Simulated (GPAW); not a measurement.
# Core-hole calculation of the Te K edge in Te on a Se site in CdIn2Se4, part 2 of 3

What would an atomic-resolution core-loss or X-ray measurement see at and around this defect? System: Te on a Se site in CdIn2Se4.

GPAW 26.7.0; X-ray absorption from dipole matrix elements to empty bands, plane-wave PAW PBE.

So far. Step 3 (The field without a hole): The mesh shows a gap of 0.52 eV. The excited electron is kept all the same, which keeps the cell neutral.

### 5. Spectrum with XCH, Te atom 7

The holes are 7.3 Å apart. In GPAW the data set carries the hole's charge, so charge=0 means a charged cell and charge=-1 a neutral one. The excited electron is kept in the cell, where it fills the lowest empty states and screens the hole. After the field has converged, empty bands are computed with the density fixed and the dipole matrix elements are summed.

The absorber has 2 In at 2.78 Å and 1 Cd at 2.80 Å (pyramidal; the defect atom itself).

Contents of xas.py:

```python
import numpy as np
from ase import Atoms
from ase.parallel import parprint, paropen
from gpaw import GPAW, PW, FermiDirac, Mixer, MixerDif, setup_paths
from gpaw.test import gen
setup_paths.insert(0, '.')
gen('Te', name='fch1s', xcname='PBE', corehole=(1, 0, 1), write_xml=True)
from gpaw.mpi import world
world.barrier()

atoms = Atoms('In4Cd2TeSe7',
    cell=[[-2.91963597, 2.91963597, 5.99435028],
     [2.91963597, -2.91963597, 5.99435028],
     [5.83927194, 5.83927194, 0]],
    scaled_positions=[[0.9984066, 0.5003029, 0.2511276],
     [0.4967865, 0.9969965, 0.7439638],
     [0.496167, 0.9965989, 0.2584034],
     [0.9983444, 0.5002233, 0.7490055],
     [0.4950526, 0.5112197, 0.0007871],
     [0.9955131, 0.9990287, 0.5001982],
     [0.6851298, 0.1019593, 0.0015149],
     [0.1626355, 0.6069486, 0.5001768],
     [0.6144039, 0.6127381, 0.2819194],
     [0.1137123, 0.1157632, 0.7754863],
     [0.1039158, 0.6626728, 0.9999932],
     [0.6036476, 0.166719, 0.5011171],
     [0.1136143, 0.115682, 0.2248546],
     [0.6141752, 0.6130935, 0.7196775]],
    pbc=True)
atoms.calc = calc = GPAW(legacy_gpaw=True, mode=PW(400, force_complex_dtype=True), xc='PBE', setups={6: 'fch1s'},
    kpts={'size': (2, 2, 2), 'gamma': True}, occupations=FermiDirac(0.04),
    charge=-1, mixer=Mixer(0.1, 5, 50), maxiter=150,
    convergence={'density': 0.0001, 'eigenstates': 1e-6}, txt='scf.txt')
energy = atoms.get_potential_energy() + calc.get_reference_energy()
ef = calc.get_fermi_level()
out = dict(energy=energy, fermi=ef, forces=atoms.get_forces().tolist())
parprint(f'all-electron energy {energy:.4f} eV, Fermi level {ef:.4f} eV')
ev = np.array([[calc.get_eigenvalues(k, s) for k in range(len(calc.get_ibz_k_points()))] for s in range(calc.get_number_of_spins())])
out['homo'], out['lumo'], out['counts'] = ev[ev < ef].max(), ev[ev > ef].min(), sorted(set((ev < ef).sum((0, 2)).tolist()))
out['filled'] = (ev[:, 0] < ef).sum(1).tolist()

from ase.units import Ha
from gpaw.xas import dipole_matrix_elements
nb = int(calc.get_number_of_electrons() / 2) + 191
top, nb = nb, nb + 8 + nb // 12
nscf = calc.fixed_density(kpts={'size': (2, 2, 2), 'gamma': True}, nbands=nb,
    convergence={'bands': top, 'eigenstates': 5e-3}, maxiter=60, txt='nscf.txt')
cell = atoms.cell.array
ops = [cell.T @ U.T @ np.linalg.inv(cell.T) for U in nscf.wfs.kd.symmetry.op_scc]
filled = [62]  # bands filled in the ground state, by spin
E = np.arange(-6, 28, 0.1)
fwhm = np.interp(E, [4, 25], [9.89, 9.89])
Y, X, zero, highest = 0, 0, 1e9, 1e9
for spin in range(nscf.get_number_of_spins()):
    wfs = nscf.wfs
    mine = wfs.bd.get_slice()  # this rank's bands
    A = dipole_matrix_elements(wfs.setups[6])
    eps = np.zeros((wfs.kd.nibzkpts, nb))
    d = np.zeros((3, A.shape[1], wfs.kd.nibzkpts, nb), complex)
    for kpt in wfs.kpt_u:
        if kpt.s == spin and 6 in kpt.P_ani:
            eps[kpt.k, mine] = kpt.eps_n * Ha
            d[:, :, kpt.k, mine] = (kpt.weight * wfs.nspins / 2) ** 0.5 * np.inner(A, kpt.P_ani[6])
    world.sum(eps)
    world.sum(d)
    T = np.einsum('amkn,bmkn->abkn', d, d.conj()).real
    T = sum(np.einsum('ai,ijkn,bj->abkn', R, T, R) for R in ops) / len(ops)
    empty = np.ones_like(eps, bool) & (np.arange(nb) >= filled[spin])
    zero, highest = min(zero, eps[empty].min()), min(highest, eps[:, top - 1].min())
    lines = [(eps, T, empty)] if spin == 0 else lines + [(eps, T, empty)]
for eps, T, empty in lines:
    f = np.einsum('aakn->akn', T).reshape(3, -1)
    x = eps.ravel() - zero
    w = np.interp(x, E, fwhm) / 2.35482
    g = np.exp(-0.5 * ((E[:, None] - x) / w) ** 2) / (w * (2 * np.pi) ** 0.5)
    Y = Y + (f * empty.ravel()) @ g.T
    X = X + (f * ~empty.ravel()) @ g.T
out.update(E=E.round(2).tolist(), xas=Y.tolist(), xes=X.tolist(), zero=zero, valid=highest - zero, nk=len(eps), nb=nb)
for i in range(0, len(E), 10):
    parprint(f'{E[i]:7.2f}', *(f'{v:10.3e}' for v in Y[:, i]))
import json
with paropen('out.json', 'w') as f:
    json.dump(out, f)
```

The run is started by

```console
$ OMP_NUM_THREADS=1 mpirun -n 4 gpaw python xas.py
```

Numbers of over 12 decimals in the logs are rounded to 6 here.

Output:

```text
Input parameters:
  charge: -1
  convergence: {density: 0.0001,
                eigenstates: 1e-06}
  kpts: {gamma: True,
         size: (2, 2, 2)}
  maxiter: 150
  mixer: {backend: pulay,
          beta: 0.1,
          method: separate,
          nmaxold: 5,
          weight: 50}
  mode: {ecut: 400.0,
         force_complex_dtype: True,
         name: pw}
  occupations: {fixmagmom: False,
                name: fermi-dirac,
                width: 0.04}
  setups: {6: fch1s}
  xc: PBE

Initialize ...

[... PAW data sets ...]

Reference energy: -1559841.311272  # eV

Spin-paired calculation

[... convergence settings ...]
Symmetries present (total): 1
  [... symmetry matrices ...]

8 k-points: 2 x 2 x 2 Monkhorst-Pack grid + [1/4,1/4,1/4]
8 k-points in the irreducible part of the Brillouin zone
       k-points in crystal coordinates                weights
   0:     0.00000000    0.00000000    0.00000000          1/8
   1:     0.00000000    0.00000000    0.50000000          1/8
   2:     0.00000000    0.50000000    0.00000000          1/8
   3:     0.00000000    0.50000000    0.50000000          1/8
   4:     0.50000000    0.00000000    0.00000000          1/8
   5:     0.50000000    0.00000000    0.50000000          1/8
   6:     0.50000000    0.50000000    0.00000000          1/8
   7:     0.50000000    0.50000000    0.50000000          1/8

Wave functions: Plane wave expansion
  Cutoff energy: 400.000 eV
  Number of coefficients (min, max): 7396, 7470
  Pulay-stress correction: 0.000000 eV/Ang^3 (de/decut=0.000000)
  Using FFTW library
  Wavefunction extrapolation:
    Improved wavefunction reuse through dual PAW basis

Occupation numbers: Fermi-Dirac:
  width: 0.0400  # eV

Eigensolver
   Davidson(niter=2)

Densities:
  Coarse grid: 35*35*40 grid
  Fine grid: 70*70*80 grid
  Total Charge: 0.000000

Density mixing:
  Method: separate
  Backend: pulay
  Linear mixing parameter: 0.1
  old densities: 5
  Width of damping distribution: 1.1
  Damping of long wavelength oscillations: 50

[... Hamiltonian set-up ...]
Number of atoms: 14
Number of atomic orbitals: 86
Number of bands in calculation: 79
Number of valence electrons: 125
Bands to converge: occupied

... initialized

Initializing position-dependent things.

Density initialized from atomic densities
Creating initial wave functions:
  79 bands from LCAO basis set

                    Cd

                      In

             In            In
                        Se
                  In
                Se

                  Se            Se
        Te Cd         Se

                         Se
               Se

Atomic positions and initial magnetic moments

Positions:
   0 In     0.012121    2.920684    8.983790    ( 0.0000,  0.0000,  0.0000)
   1 In     5.804638    2.883776    8.954259    ( 0.0000,  0.0000,  0.0000)
   2 In     2.969967    0.047809    8.948162    ( 0.0000,  0.0000,  0.0000)
   3 In     2.919315    5.827979    8.982940    ( 0.0000,  0.0000,  0.0000)
   4 Cd     0.051798   -0.042606    6.031949    ( 0.0000,  0.0000,  0.0000)
   5 Cd     2.931058    2.910529   11.955982    ( 0.0000,  0.0000,  0.0000)
   6 Te    -1.693800    1.711491    4.718088    ( 0.0000,  0.0000,  0.0000)
[...]
11 Se     1.650487    4.201831    4.617847    ( 0.0000,  0.0000,  0.0000)
  12 Se     1.319024    1.306950    1.374482    ( 0.0000,  0.0000,  0.0000)
  13 Se     4.199234    4.205551    7.356678    ( 0.0000,  0.0000,  0.0000)

Unit cell:
           periodic     x           y           z      points  spacing
  1. axis:    yes   -2.919636    2.919636    5.994350    35     0.1943
  2. axis:    yes    2.919636   -2.919636    5.994350    35     0.1943
  3. axis:    yes    5.839272    5.839272    0.000000    40     0.2064

  Lengths:   7.278790   7.278790   8.257978
  Angles:   90.000000  90.000000  69.119183

Effective grid spacing dv^(1/3) = 0.2028

iter:   1   -59.708811
iter:   2   -57.959363   -1.78  -1.17
iter:   3   -56.107013   -1.42  -1.25
iter:   4   -56.011862   -2.48  -1.50
iter:   5   -56.022012   -2.82  -1.68
iter:   6   -55.991875c  -3.20  -1.94
iter:   7   -55.991750c  -3.69  -2.47
iter:   8   -55.989356c  -4.96  -2.66
iter:   9   -55.986818c  -4.15  -2.75
iter:  10   -55.986773c  -5.70  -3.21
iter:  11   -55.986786c  -5.57  -3.32
iter:  12   -55.986764c  -6.33c -3.55
iter:  13   -55.986769c  -6.70c -3.84
iter:  14   -55.986771c  -7.65c -4.12c

Converged after 14 iterations.

Dipole moment: (-2.083405, 0.328480, -28.919028) |e|*Ang

Energy contributions relative to reference atoms: (reference = -1559841.311272)

Kinetic:       +176.726258
Potential:     -167.992151
External:        +0.000000
XC:             -65.634198
Entropy (-ST):   -0.011803
Local:           +0.919222
SIC:             +0.000000
--------------------------
Free energy:    -55.992672
Extrapolated:   -55.986771

Showing only first 2 kpts
 Kpt  Band  Eigenvalues  Occupancy
  0    60      3.94509    2.00000
  0    61      3.95146    2.00000
  0    62      4.67064    2.00000
  0    63      5.42463    1.99989

  1    60      3.55626    2.00000
  1    61      3.95476    2.00000
  1    62      6.03040    0.00941
[...]
Fermi level: 5.81621

No gap
No difference between direct/indirect transitions

Forces in eV/Ang:
  0 In    0.04011    0.11669    0.04695
  1 In   -0.48752   -0.68046   -0.56158
  2 In    0.68733    0.49326   -0.54168
  3 In   -0.11549   -0.03703    0.04082
  4 Cd    0.44918   -0.45320    0.46795
  5 Cd   -0.01406    0.01871   -0.03679
  6 Te   -0.29177    0.28824    0.85497
[...]
11 Se   -0.11481    0.09546    0.25536
 12 Se    0.00098   -0.11513   -0.11306
 13 Se    0.06440    0.20795   -0.20781
Scalar-relativistic atomic PBE calculation for Te (Tellurium, Z=52)
Core hole in 1s state (1s occupation: 1.0)
750 radial gridpoints.
|------------------------------------------------|
|------------------------------------------------|
[... the atom generator's iteration count ...]

Energy contributions:
-------------------------
Kinetic:    +5837.300854
XC:          -157.825395
Potential: -11297.295547
-------------------------
Total:      -5617.820089

state      eigenvalue         ekin         rmax
-----------------------------------------------
1s^1.0 : -1186.592786  1496.476856        0.018
2s^2.0 :  -185.199412   318.833754        0.100
2p^6.0 :  -168.155525   303.034527        0.080
3s^2.0 :   -37.696878    93.121434        0.288
3p^6.0 :   -31.889897    86.890351        0.280
3d^10.0:   -22.675085    79.763418        0.232
4s^2.0 :    -6.895748    26.345077        0.685
4p^6.0 :    -5.034984    22.890747        0.716
4d^10.0:    -2.209861    16.808328        0.777
5s^2.0 :    -0.953543     4.579225        1.703
5p^4.0 :    -0.564984     3.113453        1.982
-----------------------------------------------
(units: Bohr and Hartree)

Generating PAW setup
Kinetic energy of the core from tauc = 5976.270196
Cutoffs:
rc(s)=2.230
rc(p)=2.260
rc(d)=2.340
rc(vbar)=2.160
rc(comp)=2.160
rc(nct)=2.340

Kinetic energy of the core states: 5815.688593
Charge: 1.0
Core electrons: 45.0
Valence electrons: 6.0
Pseudo-core charge: 1.294972
Shape function alpha=2.143
Pseudo-electron charge 8.213287
state    eigenvalue         norm
--------------------------------
5s(2) :    -0.953543     1.327979
*s    :     0.046457
5p(4) :    -0.564984     1.065589
*p    :     0.435016
*d    :     0.000000
--------------------------------

Diagonalizing with gridspacing h=0.050

state   all-electron     PAW
-------------------------------
5s:      -0.953543    -0.958612
5p:      -0.564984    -0.567648
*d:                   -0.148396
*f:                   -0.023744
-------------------------------
all-electron energy -1559897.2980 eV, Fermi level 5.8162 eV
[...]
25.00  1.230e-08  1.232e-08  1.223e-08
  26.00  1.211e-08  1.215e-08  1.213e-08
  27.00  1.178e-08  1.183e-08  1.192e-08
```

Elapsed: 2.5 min, on 4 MPI ranks of Arm Neoverse V1, shared host; peak memory 0.53 GiB.

The Te K spectrum, Te atom 7, excited-electron core hole (neutral cell) (energy from the bottom of the conduction band, which holds the excited electron; intensity scaled to a mean of 1 over the first 20 eV):

| E (eV) | isotropic | ε ∥ x | ε ∥ z |
| --- | --- | --- | --- |
| -2.0 | 0.38 | 0.36 | 0.41 |
| -0.5 | 0.55 | 0.53 | 0.58 |
| 1.0 | 0.72 | 0.70 | 0.76 |
| 2.5 | 0.87 | 0.85 | 0.91 |
| 4.0 | 0.98 | 0.97 | 1.01 |
| 5.5 | 1.05 | 1.04 | 1.06 |
| 7.0 | 1.07 | 1.06 | 1.07 |
| 8.5 | 1.06 | 1.07 | 1.06 |
| 10.0 | 1.05 | 1.05 | 1.04 |
| 11.5 | 1.04 | 1.04 | 1.03 |
| 13.0 | 1.03 | 1.03 | 1.03 |
| 14.5 | 1.03 | 1.03 | 1.03 |
| 16.0 | 1.04 | 1.03 | 1.04 |
| 17.5 | 1.05 | 1.04 | 1.05 |
| 19.0 | 1.06 | 1.06 | 1.06 |
| 20.5 | 1.07 | 1.07 | 1.07 |
| 22.0 | 1.08 | 1.08 | 1.08 |
| 23.5 | 1.09 | 1.09 | 1.08 |
| 25.0 | 1.08 | 1.08 | 1.08 |
| 26.5 | 1.06 | 1.05 | 1.06 |

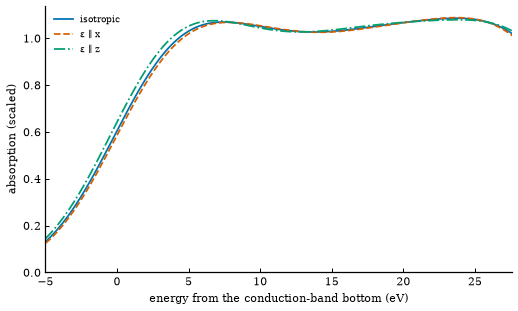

The Te K edge, Te atom 7, excited-electron core hole (neutral cell): main maxima at 7.4 eV.

Main maxima below 22 eV (height): 7.4 eV (1.07). A K edge sees empty p states on the absorber.

The energy difference (zero at 31913 eV) isn't read as a photon energy: for so heavy an absorber the terms left out (the hole's spin, the functional's error) amount to tens of eV or more.

### 6. Reference energy of the cell

The absorbing element, whose data set is made anew, changes for the next run, so it gets a reference energy of its own.

Contents of scf.py:

```python
import numpy as np
from ase import Atoms
from ase.parallel import parprint, paropen
from gpaw import GPAW, PW, FermiDirac, Mixer, MixerDif, setup_paths
from gpaw.test import gen
setup_paths.insert(0, '.')
gen('In', name='nch1s', xcname='PBE', corehole=(1, 0, 0), write_xml=True)
from gpaw.mpi import world
world.barrier()

atoms = Atoms('In4Cd2TeSe7',
    cell=[[-2.91963597, 2.91963597, 5.99435028],
     [2.91963597, -2.91963597, 5.99435028],
     [5.83927194, 5.83927194, 0]],
    scaled_positions=[[0.9984066, 0.5003029, 0.2511276],
     [0.4967865, 0.9969965, 0.7439638],
     [0.496167, 0.9965989, 0.2584034],
     [0.9983444, 0.5002233, 0.7490055],
     [0.4950526, 0.5112197, 0.0007871],
     [0.9955131, 0.9990287, 0.5001982],
     [0.6851298, 0.1019593, 0.0015149],
     [0.1626355, 0.6069486, 0.5001768],
     [0.6144039, 0.6127381, 0.2819194],
     [0.1137123, 0.1157632, 0.7754863],
     [0.1039158, 0.6626728, 0.9999932],
     [0.6036476, 0.166719, 0.5011171],
     [0.1136143, 0.115682, 0.2248546],
     [0.6141752, 0.6130935, 0.7196775]],
    pbc=True)
atoms.calc = calc = GPAW(legacy_gpaw=True, mode=PW(400, force_complex_dtype=True), xc='PBE', setups={1: 'nch1s'},
    kpts={'size': (2, 2, 2), 'gamma': True}, occupations=FermiDirac(0.02),
    charge=0, mixer=Mixer(0.1, 5, 50), maxiter=150,
    convergence={'density': 0.0001, 'eigenstates': 1e-6}, txt='scf.txt')
energy = atoms.get_potential_energy() + calc.get_reference_energy()
ef = calc.get_fermi_level()
out = dict(energy=energy, fermi=ef, forces=atoms.get_forces().tolist())
parprint(f'all-electron energy {energy:.4f} eV, Fermi level {ef:.4f} eV')
ev = np.array([[calc.get_eigenvalues(k, s) for k in range(len(calc.get_ibz_k_points()))] for s in range(calc.get_number_of_spins())])
out['homo'], out['lumo'], out['counts'] = ev[ev < ef].max(), ev[ev > ef].min(), sorted(set((ev < ef).sum((0, 2)).tolist()))
out['filled'] = (ev[:, 0] < ef).sum(1).tolist()
import json
with paropen('out.json', 'w') as f:
    json.dump(out, f)
```

The run is started by

```console
$ OMP_NUM_THREADS=1 mpirun -n 4 gpaw python scf.py
```

Output:

```text
Input parameters:
  convergence: {density: 0.0001,
                eigenstates: 1e-06}
  kpts: {gamma: True,
         size: (2, 2, 2)}
  maxiter: 150
  mixer: {backend: pulay,
          beta: 0.1,
          method: separate,
          nmaxold: 5,
          weight: 50}
  mode: {ecut: 400.0,
         force_complex_dtype: True,
         name: pw}
  occupations: {fixmagmom: False,
                name: fermi-dirac,
[...]
*s    :     0.698527
5p(1) :    -0.092631     1.007688
*p    :     0.907369
4d(10):    -0.684593     0.305013
*d    :     0.315407
--------------------------------

Diagonalizing with gridspacing h=0.050

state   all-electron     PAW
-------------------------------
5s:      -0.301473    -0.302180
5p:      -0.092631    -0.093322
4d:      -0.684593    -0.685550
*f:                    0.061360
-------------------------------
all-electron energy -1591810.5064 eV, Fermi level 4.4835 eV
[key lines of the parts left out:]
Converged after 15 iterations.
Dipole moment: (-1.698171, 0.042435, -28.546380) |e|*Ang
Free energy:    -47.181387
Fermi level: 4.48354
```

Wall time 45 s (4 MPI ranks); peak memory 0.33 GiB; 3 min of CPU time.

Reference energy: -1591810.506 eV with the cores included.

### 7. Spectrum with XCH, In atom 2

The holes are 7.3 Å apart. The excited electron is kept in the cell, where it fills the lowest empty states and screens the hole. After the field has converged, empty bands are computed with the density fixed and the dipole matrix elements are summed.

The absorber has 3 Se at 2.61 Å and 1 Te at 2.78 Å (distorted tetrahedral; 2.8 Å from the defect atom).

Changes to xas.py since step 5:

```diff
@@ -6,3 +6,3 @@
 setup_paths.insert(0, '.')
-gen('Te', name='fch1s', xcname='PBE', corehole=(1, 0, 1), write_xml=True)
+gen('In', name='fch1s', xcname='PBE', corehole=(1, 0, 1), write_xml=True)
 from gpaw.mpi import world
@@ -29,3 +29,3 @@
     pbc=True)
-atoms.calc = calc = GPAW(legacy_gpaw=True, mode=PW(400, force_complex_dtype=True), xc='PBE', setups={6: 'fch1s'},
+atoms.calc = calc = GPAW(legacy_gpaw=True, mode=PW(400, force_complex_dtype=True), xc='PBE', setups={1: 'fch1s'},
     kpts={'size': (2, 2, 2), 'gamma': True}, occupations=FermiDirac(0.04),
@@ -51,3 +51,3 @@
 E = np.arange(-6, 28, 0.1)
-fwhm = np.interp(E, [4, 25], [9.89, 9.89])
+fwhm = np.interp(E, [4, 25], [7.91, 7.91])
 Y, X, zero, highest = 0, 0, 1e9, 1e9
@@ -56,3 +56,3 @@
     mine = wfs.bd.get_slice()  # this rank's bands
-    A = dipole_matrix_elements(wfs.setups[6])
+    A = dipole_matrix_elements(wfs.setups[1])
     eps = np.zeros((wfs.kd.nibzkpts, nb))
@@ -60,5 +60,5 @@
     for kpt in wfs.kpt_u:
-        if kpt.s == spin and 6 in kpt.P_ani:
+        if kpt.s == spin and 1 in kpt.P_ani:
             eps[kpt.k, mine] = kpt.eps_n * Ha
-            d[:, :, kpt.k, mine] = (kpt.weight * wfs.nspins / 2) ** 0.5 * np.inner(A, kpt.P_ani[6])
+            d[:, :, kpt.k, mine] = (kpt.weight * wfs.nspins / 2) ** 0.5 * np.inner(A, kpt.P_ani[1])
     world.sum(eps)
```

The run is started by

```console
$ OMP_NUM_THREADS=1 mpirun -n 4 gpaw python xas.py
```

Output:

```text
Input parameters:
  charge: -1
  convergence: {density: 0.0001,
                eigenstates: 1e-06}
  kpts: {gamma: True,
         size: (2, 2, 2)}
  maxiter: 150
  mixer: {backend: pulay,
          beta: 0.1,
          method: separate,
          nmaxold: 5,
          weight: 50}
  mode: {ecut: 400.0,
         force_complex_dtype: True,
         name: pw}
  occupations: {fixmagmom: False,
[...]
*d    :    -0.250875
--------------------------------

Diagonalizing with gridspacing h=0.050

state   all-electron     PAW
-------------------------------
5s:      -0.647715    -0.648762
5p:      -0.377940    -0.379505
4d:      -1.250875    -1.251741
*f:                   -0.027430
-------------------------------
all-electron energy -1563782.3366 eV, Fermi level 5.4898 eV
[...]
26.00  1.647e-08  1.645e-08  1.615e-08
  27.00  1.636e-08  1.645e-08  1.633e-08
[key lines of the parts left out:]
Converged after 14 iterations.
Dipole moment: (-1.644781, 0.185156, -28.559772) |e|*Ang
Free energy:    -54.567658
Fermi level: 5.48982
```

The job ended after 2.5 min (4 MPI ranks; peak memory 0.55 GiB; 9.9 min of CPU time).

The In K spectrum, In atom 2, excited-electron core hole (neutral cell) (energy from the bottom of the conduction band, which holds the excited electron; intensity scaled to a mean of 1 over the first 20 eV):

| E (eV) | isotropic | ε ∥ x | ε ∥ y | ε ∥ z |
| --- | --- | --- | --- | --- |
| -2.0 | 0.28 | 0.30 | 0.28 | 0.27 |
| -0.5 | 0.53 | 0.55 | 0.53 | 0.50 |
| 1.0 | 0.82 | 0.85 | 0.83 | 0.79 |
| 2.5 | 1.10 | 1.12 | 1.11 | 1.07 |
| 4.0 | 1.27 | 1.27 | 1.27 | 1.27 |
| 5.5 | 1.29 | 1.27 | 1.28 | 1.32 |
| 7.0 | 1.21 | 1.19 | 1.19 | 1.27 |
| 8.5 | 1.11 | 1.08 | 1.09 | 1.15 |
| 10.0 | 1.02 | 1.01 | 1.01 | 1.04 |
| 11.5 | 0.96 | 0.96 | 0.96 | 0.95 |
| 13.0 | 0.91 | 0.92 | 0.92 | 0.89 |
| 14.5 | 0.88 | 0.88 | 0.88 | 0.86 |
| 16.0 | 0.85 | 0.85 | 0.85 | 0.84 |
| 17.5 | 0.83 | 0.83 | 0.83 | 0.84 |
| 19.0 | 0.82 | 0.82 | 0.81 | 0.83 |
| 20.5 | 0.81 | 0.81 | 0.80 | 0.82 |
| 22.0 | 0.82 | 0.82 | 0.81 | 0.81 |
| 23.5 | 0.84 | 0.85 | 0.84 | 0.82 |
| 25.0 | 0.87 | 0.88 | 0.88 | 0.85 |
| 26.5 | 0.89 | 0.89 | 0.89 | 0.88 |

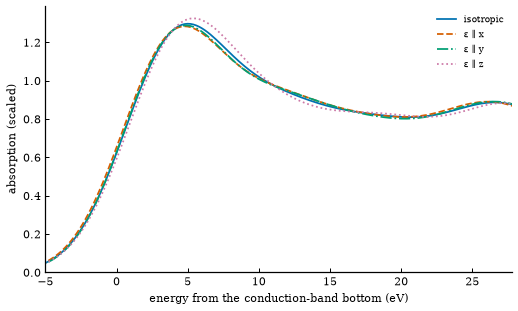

The In K edge, In atom 2, excited-electron core hole (neutral cell): main maxima at 5.0 eV.

Main maxima below 24 eV (height): 5.0 eV (1.30). 

The energy difference (zero at 28028 eV) isn't read as a photon energy: for so heavy an absorber the terms left out (the hole's spin, the functional's error) amount to tens of eV or more.

[end of part 2 of 3]

[Banner, clock and machine lines of the logs are left out without a mark of their own.]

[Logs are printed without paths, hosts, clocks, repeated set-up lines and the standing remarks that a program may print on its own settings, such as how far it seeks lower states.]

[Hosts, paths, dates, database ids (printed as entryN), source tags and the programs' standing remarks are cut or masked in the printed files.]

[Lists of maxima count a maximum above −3 eV only where it reaches 4 % of the highest in the window and stands out from its surroundings by 2 % of it (1.5 % where it reaches 55 %); shoulders and weaker maxima are passed over, and of the rest the first, up to two pre-edge ones and the few strongest are named.]
